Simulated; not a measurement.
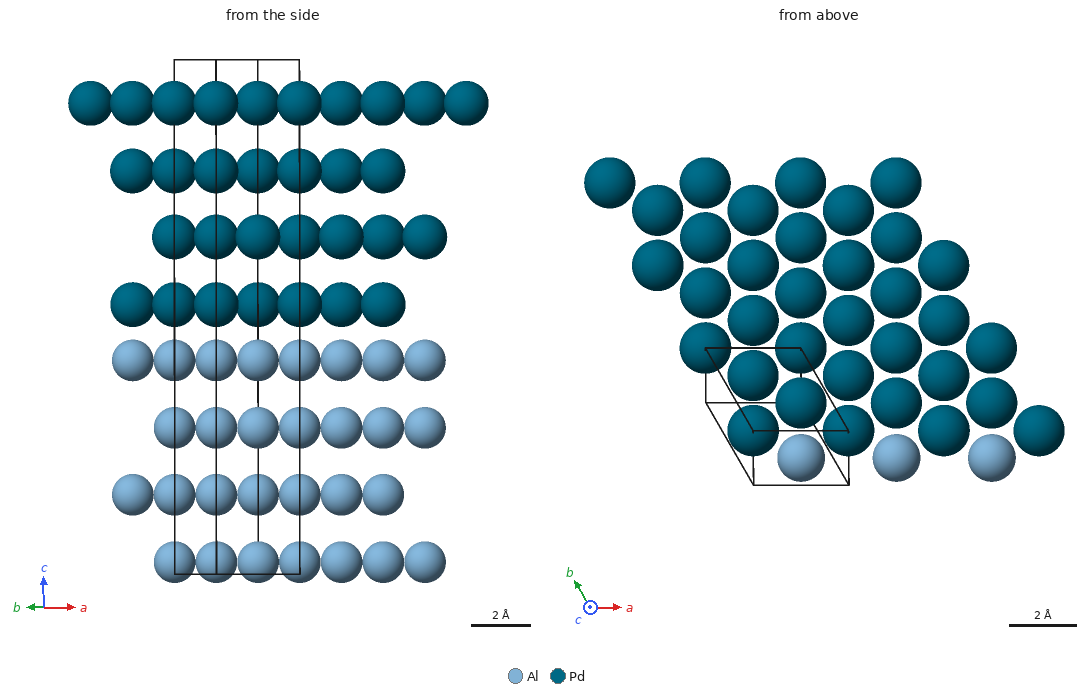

A spheres-only picture of a periodic stack of two materials, seen from the side and from above; the box is the simulation cell in a reduced setting, and 3×3 cells are drawn in the plane (a layer on the cell's face shows at both ends).

Question: Identify both sides of the interface and their planes.

Answer: Al (1 1 1) (Fm-3m, 4 atoms) and Pd (1 1 1) (Fm-3m, 4 atoms).

Question: Give the in-plane cell and the period of the stack.

Answer: The in-plane vectors are 2.86 and 2.86 Å long, those of Al, to which Pd is strained; the stack repeats after 17.6 Å.

The atoms and the stacking vector were relaxed with the program, DFT PBE, scalar-relativistic, plane waves, PAW, the in-plane cell held. The two parents, named as they started, are listed structures, not always the stable forms, and thin layers can change their stacking on relaxation.

Timing: the PBE cell relaxation behind this (8 atoms in its input) took 87 s on one thread of Intel Xeon 6975P-C (Granite Rapids), with a peak memory of 0.73 GiB. The host was shared with other jobs. The program was a development build.
